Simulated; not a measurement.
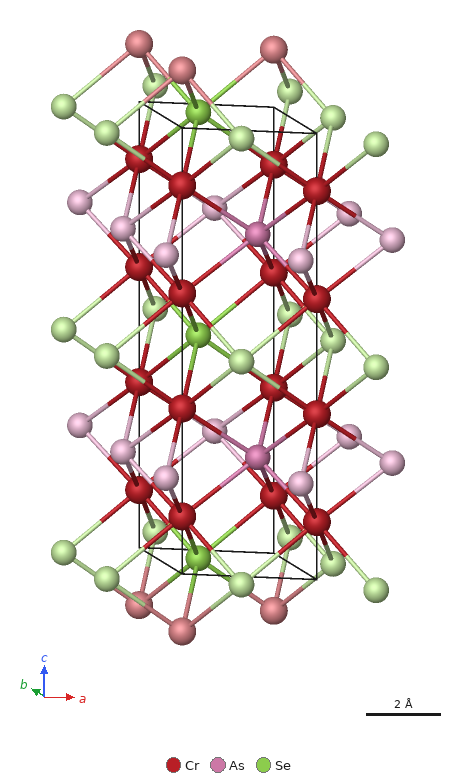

Figure 1. The input geometry (ball-and-stick view of the cell of the calculation, seen slightly off an axis; neighbours outside the cell are drawn fainter). Near neighbours in the crystal (not all of them lie inside the picture): Cr has 3 As at 2.65 Å and 3 Se at 2.70 Å; As has 6 Cr at 2.65 Å; Se has 6 Cr at 2.70 Å.

# Cr₂AsSe: single-point calculation

Cr₂AsSe (P-6m2, 8 atoms in the cell), computed with DFT PBEsol, scalar-relativistic, plane waves, PAW, spin-polarised.

The structure derives from a Materials Project entry. It belongs to a series of runs on one base structure; here: antiferromagnetic, doubled cell, propagation vector (0, 0, 1/2). Figures and captions count atoms from 1; the log counts them from 0 in places.

**The input**
```yaml
crystal:
  lattice:
    - [3.7661587154, 0.0, 0.0]
    - [-1.8830793577, 3.2615891222, 0.0]
    - [0.0, 0.0, 12.46889]
  atoms:
    - { symbol: Cr, position: [0.0, 0.0, 0.3710015], spin: 3.0 }
    - { symbol: Cr, position: [0.0, 0.0, 0.1289985], spin: 3.0 }
    - { symbol: As, position: [0.6666666667, 0.3333333333, 0.25] }
    - { symbol: Se, position: [0.3333333333, 0.6666666667, 0.0] }
    - { symbol: Cr, position: [0.0, 0.0, 0.8710015], spin: -3.0 }
    - { symbol: Cr, position: [0.0, 0.0, 0.6289985], spin: -3.0 }
    - { symbol: As, position: [0.6666666667, 0.3333333333, 0.75] }
    - { symbol: Se, position: [0.3333333333, 0.6666666667, 0.5] }
basis:
  ecutwfc: 420
kpoints:
  mp_grid: { grid: [12, 12, 4] }
hamiltonian:
  xc: pbesol
scf:
  occupations: { method: gaussian, width: 0.1 }
  lower_state_search: "off"
output:
  forces: true
  stress: true
  eigenvalues: true
  populations: true
magnetization:
  spin_polarized: true
```

Launch command:
```bash
dft run input.yaml --threads 1 --pin off --max-ram 2560MiB --backend cpu --events-out ev --progress --plain --runs-dir out
```

**Output**
```
Engine: dft, aarch64-unknown-linux-gnu
Pseudopotentials: kind: paw
Pseudopotential: Cr, paw, valence charge 14, recommended cutoff 420 eV (normal), Cr.paw
Pseudopotential: As, paw, valence charge 15, recommended cutoff 420 eV (normal), As.paw
Pseudopotential: Se, paw, valence charge 16, recommended cutoff 420 eV (normal), Se.paw
Functional definition: PBEsol
  exchange = pbesol_x
  correlation = pbesol_c
Crystal: 8 atoms, lattice volume = 153.164 Å³
Basis set: ecut = 420 eV, 3017 PW (Γ), exchange–correlation on 54×54×180 points (8 copies of the dense FFT grid, shifted against one another)
Bands: 78, of which v1, the nominal top of the filled ones, is band 59 counted from 1 (58 counted from 0)
Symmetry: 12 space group operations
Space group: P-6m2 (ITA 187), of the structure as read, at distance tolerance 5.4e-5 Å
Magnetic group: BNS 187.214 (UNI 1444), of the structure as read, at distance tolerance 5.4e-5 Å
k-points: 57 of 576 (time reversal used)
Non-local potential: Cr, projectors of the file, l = 0: 3, l = 1: 2, l = 2: 3, l = 3: 1
Non-local potential: As, projectors of the file, l = 0: 2, l = 1: 2, l = 2: 3, l = 3: 1
Non-local potential: Se, projectors of the file, l = 0: 2, l = 1: 2, l = 2: 3, l = 3: 1
PAW form: soft (Blöchl's): semilocal exchange-correlation on the pseudo side does not see the compensation charge
PAW frozen core: Cr, regenerated for the run's functional, and the local potential with it (the file was generated under x = pbe(κ = 0.804, μ = 0.2195149727645171), c = pbe(β = 0.06672455060314922))
PAW frozen core: As, regenerated for the run's functional, and the local potential with it (the file was generated under x = pbe(κ = 0.804, μ = 0.2195149727645171), c = pbe(β = 0.06672455060314922))
PAW frozen core: Se, regenerated for the run's functional, and the local potential with it (the file was generated under x = pbe(κ = 0.804, μ = 0.2195149727645171), c = pbe(β = 0.06672455060314922))
PAW one-centre angular grid: Cr, 590 points (default); XC on 64 Gauss nodes
PAW one-centre angular grid: As, 590 points (default); XC on 64 Gauss nodes
PAW one-centre angular grid: Se, 590 points (default); XC on 64 Gauss nodes
Initial density: superposition of atomic densities (chi_scale 0.1, normalization cell, long waves kept (reshape's long-wave potential 0.16 eV rms))
Starting moments: Σ|m| = 12 μB on 4 of 8 sites
Starting magnetic order: antiferromagnet; a translation exchanges its spin sublattices: spin-degenerate at every k-point
Initial wavefunctions: pseudopotential atomic-orbital guess
Functional: x = pbesol(κ = 0.804, μ = 0.12345679012345678), c = pbesol(β = 0.046)
SCF iter   1: F=—  HF=-33876.593538 eV  |F-HF|=—  |Δ(HF+E_count)|=         —  Δρ=4.75e-2 (↑4.75e-2 ↓4.75e-2)  dr2=2.80e1  dr2_m=2.35e-1  M=0.000 μB ∫|m|=11.843 μB  β_m=0.30  ethr=3.10e-3  ⟨swp⟩=5.1  Hψ=14001  notcnv=0  defer=31
preconditioner: auto → Kerker (q_TF=auto, 2.612 Å⁻¹)  [metal: Δε(μ)=0.002 eV  Ē_g=7.329 eV  σ=0.100 eV  W_gap=0.01  n_scr=52 (ndim 8)  ℏωp=20.3 eV  f_vac=0.000  D(μ)=10.27/eV (n_scr^D=96)]
spin=Collinear: Kerker preconditioning applied to the charge; magnetization (m = ρ↑ − ρ↓) channel mixes plain (no charge-response kernel on spin).
SCF iter   2: F=—  HF=-33873.753912 eV  |F-HF|=—  |Δ(HF+E_count)|=    2.84e0  Δρ=3.03e-2 (↑3.03e-2 ↓3.03e-2)  dr2=1.17e1  dr2_m=6.28e-1  M=0.000 μB ∫|m|=12.754 μB  β_m=0.30  ethr=3.10e-3  ⟨swp⟩=2.6  Hψ=6978  notcnv=0  defer=533
SCF iter   3: F=—  HF=-33872.403522 eV  |F-HF|=—  |Δ(HF+E_count)|=    1.35e0  Δρ=2.52e-2 (↑2.52e-2 ↓2.52e-2)  dr2=4.53e0  dr2_m=6.66e-1  M=0.000 μB ∫|m|=13.230 μB  β_m=0.30  ethr=3.10e-3  ⟨swp⟩=2.1  Hψ=5601  notcnv=0  defer=551
Mixer restart at iter 3: flushing history
spin-set hold released at iteration 3 (the charge has settled, or the pull on large starting moments outlasts its swing): the magnetisation degrees of freedom join the quasi-Newton model from the next iteration; the mixer history was flushed
SCF iter   4: F=—  HF=-33872.166196 eV  |F-HF|=—  |Δ(HF+E_count)|=   2.37e-1  Δρ=2.04e-2 (↑2.04e-2 ↓2.04e-2)  dr2=3.00e0  dr2_m=4.48e-1  M=0.000 μB ∫|m|=13.467 μB  β_m=0.55  ethr=3.10e-3  ⟨swp⟩=2.0  Hψ=4598  notcnv=0  defer=581
SCF iter   5: F=—  HF=-33871.786840 eV  |F-HF|=—  |Δ(HF+E_count)|=   3.79e-1  Δρ=9.06e-3 (↑9.06e-3 ↓9.06e-3)  dr2=4.62e-1  dr2_m=5.50e-2  M=0.000 μB ∫|m|=14.374 μB  β_m=0.57  ethr=2.54e-3  ⟨swp⟩=2.4  Hψ=5463  notcnv=0  defer=581
SCF iter   6: F=—  HF=-33871.712049 eV  |F-HF|=—  |Δ(HF+E_count)|=   7.48e-2  Δρ=3.03e-3 (↑3.03e-3 ↓3.03e-3)  dr2=7.04e-2  dr2_m=5.40e-3  M=0.000 μB ∫|m|=14.476 μB  β_m=0.71  ethr=3.92e-4  ⟨swp⟩=2.1  Hψ=6034  notcnv=0  defer=685
SCF iter   7: F=—  HF=-33871.704948 eV  |F-HF|=—  |Δ(HF+E_count)|=   7.10e-3  Δρ=1.20e-3 (↑1.20e-3 ↓1.20e-3)  dr2=2.90e-2  dr2_m=2.73e-4  M=0.000 μB ∫|m|=14.497 μB  β_m=0.85  ethr=5.97e-5  ⟨swp⟩=2.0  Hψ=5070  notcnv=0  defer=685
SCF iter   8: F=—  HF=-33871.699452 eV  |F-HF|=—  |Δ(HF+E_count)|=   5.50e-3  Δρ=8.06e-4 (↑8.06e-4 ↓8.06e-4)  dr2=3.13e-3  dr2_m=5.05e-4  M=0.000 μB ∫|m|=14.542 μB  β_m=0.93  ethr=2.46e-5  ⟨swp⟩=2.0  Hψ=4889  notcnv=0  defer=685
SCF iter   9: F=—  HF=-33871.699180 eV  |F-HF|=—  |Δ(HF+E_count)|=   2.72e-4  Δρ=2.63e-4 (↑2.63e-4 ↓2.63e-4)  dr2=4.41e-4  dr2_m=5.71e-5  M=0.000 μB ∫|m|=14.539 μB  β_m=0.83  ethr=2.65e-6  ⟨swp⟩=2.0  Hψ=6894  notcnv=0  defer=685
SCF iter  10: F=—  HF=-33871.699050 eV  |F-HF|=—  |Δ(HF+E_count)|=   1.30e-4  Δρ=1.25e-4 (↑1.25e-4 ↓1.25e-4)  dr2=1.21e-4  dr2_m=2.34e-6  M=0.000 μB ∫|m|=14.536 μB  β_m=0.92  ethr=3.73e-7  ⟨swp⟩=2.0  Hψ=6895  notcnv=0  defer=685
SCF iter  11: F=—  HF=-33871.699022 eV  |F-HF|=—  |Δ(HF+E_count)|=   2.80e-5  Δρ=2.26e-5 (↑2.26e-5 ↓2.26e-5)  dr2=3.61e-6  dr2_m=1.07e-7  M=0.000 μB ∫|m|=14.531 μB  β_m=0.96  ethr=1.03e-7  ⟨swp⟩=2.0  Hψ=6899  notcnv=0  defer=685
SCF iter  12: F=—  HF=-33871.699011 eV  |F-HF|=—  |Δ(HF+E_count)|=   1.09e-5  Δρ=9.65e-6 (↑9.65e-6 ↓9.65e-6)  dr2=6.21e-7  dr2_m=1.65e-8  M=0.000 μB ∫|m|=14.531 μB  β_m=0.86  ethr=3.06e-9  ⟨swp⟩=2.0  Hψ=6177  notcnv=0  defer=685
iter 13 met the thresholds in force, and the SCF goes on: an eigenvalue changes by 0.94 meV, over its tolerance of 0.50 meV (output.eigenvalues, Limitations)
SCF iter  13: F=-33871.699011 eV  HF=-33871.699011 eV  |F-HF|=6.10e-8  |Δ(HF+E_count)|=   2.36e-7  Δρ=3.89e-6 (↑3.89e-6 ↓3.89e-6)  dr2=9.19e-8  dr2_m=7.97e-9  M=0.000 μB ∫|m|=14.531 μB  β_m=0.85  ethr=8.47e-11  ⟨swp⟩=8.7  Hψ=21943  notcnv=0
iter 14 met the thresholds in force, and the SCF goes on: an eigenvalue changes by 0.80 meV, over its tolerance of 0.50 meV (output.eigenvalues, Limitations)
SCF iter  14: F=-33871.699011 eV  HF=-33871.699011 eV  |F-HF|=7.56e-8  |Δ(HF+E_count)|=   1.30e-8  Δρ=5.15e-6 (↑5.15e-6 ↓5.15e-6)  dr2=9.77e-8  dr2_m=1.25e-8  M=0.000 μB ∫|m|=14.531 μB  β_m=1.00  ethr=7.79e-11  ⟨swp⟩=2.0  Hψ=13289  notcnv=0
Mixer restart at iter 14: flushing history
SCF iter  15: F=-33871.699009 eV  HF=-33871.699011 eV  |F-HF|=1.86e-6  |Δ(HF+E_count)|=   3.07e-7  Δρ=1.77e-5 (↑1.77e-5 ↓1.77e-5)  dr2=1.90e-6  dr2_m=6.95e-8  M=0.000 μB ∫|m|=14.531 μB  β_m=1.00  ethr=7.79e-11  ⟨swp⟩=2.0  Hψ=7156  notcnv=0  κ⁻¹=1.0e0(r=1)
SCF iter  16: F=-33871.699011 eV  HF=-33871.699011 eV  |F-HF|=5.94e-9  |Δ(HF+E_count)|=   3.16e-7  Δρ=1.13e-6 (↑1.13e-6 ↓1.13e-6)  dr2=9.62e-9  dr2_m=5.04e-10  M=0.000 μB ∫|m|=14.531 μB  ethr=7.79e-11  ⟨swp⟩=2.0  Hψ=12626  notcnv=0
SCF 1 converged in 16 iterations: F = -33871.699011 eV  dr2 = 9.62e-9
  greatest PAW one-centre occupation: 1.000 electrons in one spin orbital (limit 2), on the Cr atom at site 5 (counted from 0), in its partial waves of l = 0
```

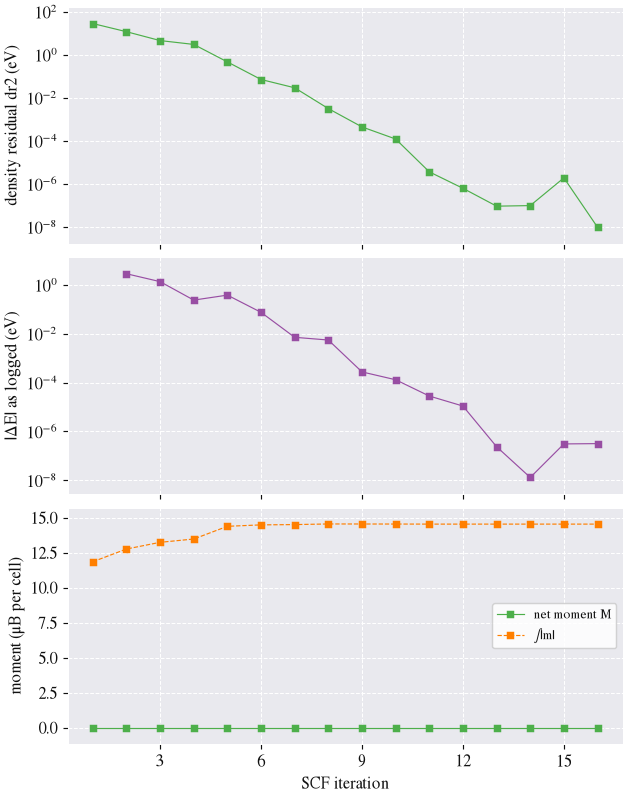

Figure 2. Convergence of the self-consistent field: density residual dr2, size of the energy change and magnetic moment against the SCF iteration. The residual comes down, with one marked jump up, by a factor of about 20, at step 15. The net moment stays at 0.0 μB per cell.

```
SCF converged after 16 iterations
an eigenvalue changed by more than its tolerance at an iteration that met the thresholds in force, so the SCF went on 2 times, its first undamped step at iteration 14: the last check found none over its tolerance
Magnetization: 0.0000 μB (59.0000 up, 59.0000 down)
Absolute magnetization: 14.5174 μB (∫|ρ↑−ρ↓|, with the PAW one-centre terms)
Spin contamination: 6.8873 ħ² per cell (⟨S²⟩ above its minimum at these occupations)
Per-site moments (μB) at R_I (Å): [(3.152407978136622, 1.0917094140871204), (3.1524079781366234, 1.0917094140871206), (-0.20531932857950547, 1.0917094140871204), (3.5599571869280645e-16, 1.1156697912891338), (-3.1524079781366217, 1.0917094140871206), (-3.1524079781366243, 1.0917094140871204), (0.20531932857950552, 1.0917094140871204), (-4.602829974939071e-16, 1.115669791289134)]
Free energy (F): -33871.699011 eV
Harris-Foulkes:  -33871.699011 eV  (|F-HF|=5.94e-9)
Internal energy: -33871.685090 eV  (E = F + TS)
E sigma→0 (E₀):  -33871.692051 eV
Entropy (-TS):   -0.013920 eV (-1.740 meV/atom)
Fermi energy:    11.340342 eV
--- Per-component energies (eV) ---
  E_band       = -2104.499267
  E_kinetic    = 1803.743661
  E_local      = -14064.234148  (includes V_loc(G=0)·N_el)
  E_nonlocal   = -2178.354131
  E_hartree    = 6734.404891
  E_xc         = -907.869545
  E_vxc        = -1050.975774  (∫ρ·V_xc dr)
  E_paw        = -12008.812884  (= ΣΔE_a)
  E_vpaw       = -83.484120  (= ΣTr[D̂ρ^β])
  E_aug_tail   = 0.000296  (compensation charges beyond the density's cutoff)
  E_ewald      = -13255.152987
  E_core_change = 4.589756  (= ΣΔE_core)
  E_smearing   = -0.013920  (= −TS)
  E_closure    = -0.000000  (closes the sum)
  Σ components = -33871.699011   (vs F -33871.699011, Δ=0.00e0)
--- Forces (eV/Å), atoms counted from 1 ---
  atom   1  Cr    -0.00000000    -0.00000000     0.05717421
  atom   2  Cr     0.00000000    -0.00000000    -0.05717421
  atom   3  As     0.00000000    -0.00000000     0.00000000
  atom   4  Se     0.00000000     0.00000000     0.00000000
  atom   5  Cr     0.00000000    -0.00000000     0.05717421
  atom   6  Cr     0.00000000    -0.00000000    -0.05717421
  atom   7  As     0.00000000    -0.00000000     0.00000000
  atom   8  Se    -0.00000000     0.00000000    -0.00000000
  max |Σ_I F_I| component: 2.32e-16 eV/Å
--- Stress (GPa, compression-positive) ---
      -10.004997       0.000000       0.000000
        0.000000     -10.004997      -0.000000
        0.000000      -0.000000     -12.921092
  P = ⅓ Tr σ = -10.9770 GPa (-109.770 kbar)
--- Band table (eV; the first three rows and the last of 114) ---
  k-point 0 ↑: bands = ["-61.1502", "-61.1464", "-57.8697", "-57.8655", "-36.6874", "-36.6874", "-36.6839", "-36.6839", "-36.6839", "-36.6839", "-36.6598", "-36.6598", "-36.6598", "-36.6598", "-32.6641", "-32.6298", "-32.6298", "-32.6255", "-32.6255", "-32.6193", "-29.4745", "-29.4236", "-29.3701", "-29.3701", "-29.3649", "-29.3649", "-23.9675", "-23.9675", "-23.9665", "-23.9665", "-23.9607", "-23.9260", "-23.9260", "-23.9248", "-23.9248", "-23.9159", "-2.6657", "-2.5482", "-0.2629", "0.1027", "5.3506", "7.2061", "7.8004", "8.1814", "8.1814", "8.6620", "8.6620", "9.3704", "9.6269", "9.6269", "9.7668", "9.7668", "10.0669", "10.0669", "10.6891", "11.0203", "11.0203", "11.1484", "11.1484", "11.2715", "12.1380", "12.5617", "12.5617", "13.1540", "13.1540", "13.5383", "13.5383", "13.7374", "14.0092", "14.0092", "14.3218", "15.4189", "15.4189", "15.5754", "16.3720", "16.9517", "18.3375", "18.3375"]
  k-point 1 ↑: bands = ["-61.1502", "-61.1464", "-57.8697", "-57.8655", "-36.6874", "-36.6874", "-36.6839", "-36.6839", "-36.6839", "-36.6839", "-36.6598", "-36.6598", "-36.6598", "-36.6598", "-32.6641", "-32.6298", "-32.6298", "-32.6255", "-32.6255", "-32.6193", "-29.4745", "-29.4236", "-29.3701", "-29.3701", "-29.3649", "-29.3649", "-23.9675", "-23.9675", "-23.9665", "-23.9665", "-23.9607", "-23.9260", "-23.9260", "-23.9248", "-23.9248", "-23.9159", "-2.6499", "-2.5667", "-0.2129", "0.0494", "5.5045", "6.6522", "8.1956", "8.1956", "8.3803", "8.6194", "8.6194", "9.3715", "9.7027", "9.7027", "9.8051", "9.8051", "10.0783", "10.0783", "10.5206", "10.6144", "10.6144", "11.1273", "11.5280", "11.5280", "12.2072", "12.5704", "12.5704", "13.0783", "13.0783", "13.4143", "13.4143", "13.5827", "14.1411", "14.1411", "14.7208", "15.4079", "15.4079", "15.7357", "16.0821", "16.8443", "18.3903", "18.3903"]
  k-point 2 ↑: bands = ["-61.1502", "-61.1464", "-57.8697", "-57.8655", "-36.6874", "-36.6874", "-36.6839", "-36.6839", "-36.6839", "-36.6839", "-36.6598", "-36.6598", "-36.6598", "-36.6598", "-32.6641", "-32.6298", "-32.6298", "-32.6255", "-32.6255", "-32.6193", "-29.4745", "-29.4236", "-29.3701", "-29.3701", "-29.3649", "-29.3649", "-23.9675", "-23.9675", "-23.9665", "-23.9665", "-23.9607", "-23.9260", "-23.9260", "-23.9248", "-23.9248", "-23.9159", "-2.6136", "-2.6057", "-0.1166", "-0.0502", "5.8167", "6.1387", "8.2118", "8.2118", "8.5778", "8.5778", "8.8362", "9.3704", "9.7311", "9.7311", "9.9213", "9.9213", "10.1776", "10.1776", "10.2444", "10.2692", "10.2692", "11.0370", "11.7411", "11.7411", "12.2727", "12.5871", "12.5871", "12.9547", "12.9547", "13.3530", "13.3530", "13.4744", "14.2357", "14.2357", "15.2775", "15.3963", "15.3963", "15.5882", "16.0393", "16.5474", "18.4826", "18.4826"]
  k-point 56 ↓: bands = ["-61.1495", "-61.1458", "-57.8689", "-57.8648", "-36.6870", "-36.6870", "-36.6842", "-36.6842", "-36.6841", "-36.6841", "-36.6594", "-36.6594", "-36.6592", "-36.6592", "-32.6620", "-32.6371", "-32.6370", "-32.6329", "-32.6321", "-32.6179", "-29.4718", "-29.4220", "-29.3789", "-29.3789", "-29.3741", "-29.3729", "-23.9670", "-23.9664", "-23.9663", "-23.9658", "-23.9591", "-23.9265", "-23.9262", "-23.9234", "-23.9231", "-23.9143", "-1.6798", "-1.6797", "1.0162", "1.1533", "6.0926", "6.3117", "6.5480", "6.5503", "6.8398", "7.0548", "7.8241", "7.8441", "8.0365", "8.1937", "8.3838", "9.0079", "10.0280", "10.1338", "10.2004", "10.4414", "10.5390", "10.6218", "11.1446", "11.3079", "12.0141", "12.4723", "12.8592", "13.0193", "13.2880", "13.3494", "13.3711", "13.7821", "13.8900", "14.1658", "14.3272", "14.5922", "15.1142", "16.0315", "17.3099", "17.7995", "17.8999", "18.1301"]
--- Löwdin populations: 8 sites ---
  site symbol       q [e]    m [muB]
     0     Cr     13.4101     3.5238
     1     Cr     13.4101     3.5238
     2     As     15.4823    -0.4122
     3     Se     16.4861     0.0000
     4     Cr     13.4101    -3.5238
     5     Cr     13.4101    -3.5238
     6     As     15.4823     0.4122
     7     Se     16.4861     0.0000
  spilling = 0.003584 (of n_electrons = 118.000000)
```

**File populations.tsv**
```
# site	symbol	l	j	q_up	q_dn
# orbitals = lowdin
# n_electrons = 118.000000
# spilling = 0.003584
0	Cr	0_3S	-	0.997194	0.997545
0	Cr	0_4S	-	0.277429	0.225000
0	Cr	1_3P	-	2.997321	2.997792
0	Cr	2_3D	-	4.195013	0.722774
1	Cr	0_3S	-	0.997194	0.997545
1	Cr	0_4S	-	0.277429	0.225000
1	Cr	1_3P	-	2.997321	2.997792
1	Cr	2_3D	-	4.195013	0.722774
2	As	0_4S	-	0.820809	0.839474
2	As	1_4P	-	1.714605	2.108814
2	As	2_3D	-	4.999610	4.998977
3	Se	0_4S	-	0.892798	0.892798
3	Se	1_4P	-	2.350373	2.350373
3	Se	2_3D	-	4.999890	4.999890
4	Cr	0_3S	-	0.997545	0.997194
4	Cr	0_4S	-	0.225000	0.277429
4	Cr	1_3P	-	2.997792	2.997321
4	Cr	2_3D	-	0.722774	4.195013
5	Cr	0_3S	-	0.997545	0.997194
5	Cr	0_4S	-	0.225000	0.277429
5	Cr	1_3P	-	2.997792	2.997321
5	Cr	2_3D	-	0.722774	4.195013
6	As	0_4S	-	0.839474	0.820809
6	As	1_4P	-	2.108814	1.714605
6	As	2_3D	-	4.998977	4.999610
7	Se	0_4S	-	0.892798	0.892798
7	Se	1_4P	-	2.350373	2.350373
7	Se	2_3D	-	4.999890	4.999890
```

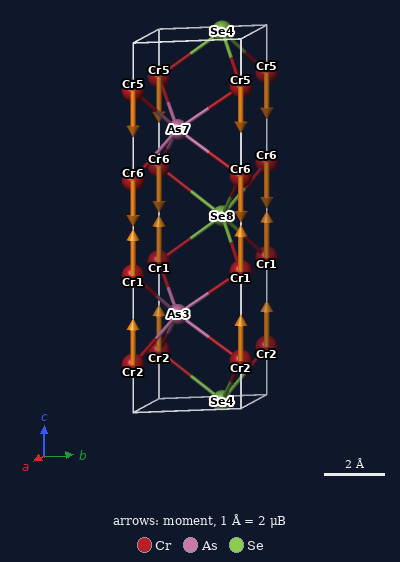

Figure 3. Magnetic moments of the sites as orange arrows (ball-and-stick view of the cell of the calculation, seen slightly off an axis; atoms are numbered from 1 in the order of the input); small moments hardly show. The run is collinear, so the axis drawn is arbitrary. Site moments: Cr6 (−3.15 μB); Cr1, Cr2 (3.15 μB); Cr5 (−3.15 μB); As7 (0.21 μB); As3 (−0.21 μB). They are counted near the atoms and needn't add up to the moment of the cell.

**Key numbers**

- outcome: converged
- space group (tolerance 0.01 Å): P-6m2 (187)
- electrons treated: 118
- free energy: −33871.6990 eV
- Fermi energy: 11.340 eV
- gap on the k-point mesh: none (metallic)
- net moment of the cell: 0.00 μB
- integrated absolute moment: 14.52 μB
- pressure: −10.98 GPa
- largest force (length of the vector): 0.057 eV/Å
- hardware: 1 thread of Arm Neoverse V2, 24 GiB of memory available, shared host
- wall time: 2.2 min
- peak memory: 0.95 GiB

**Notes**

The cell is under a tension of 11.0 GPa at this level, so it is not at its equilibrium volume.
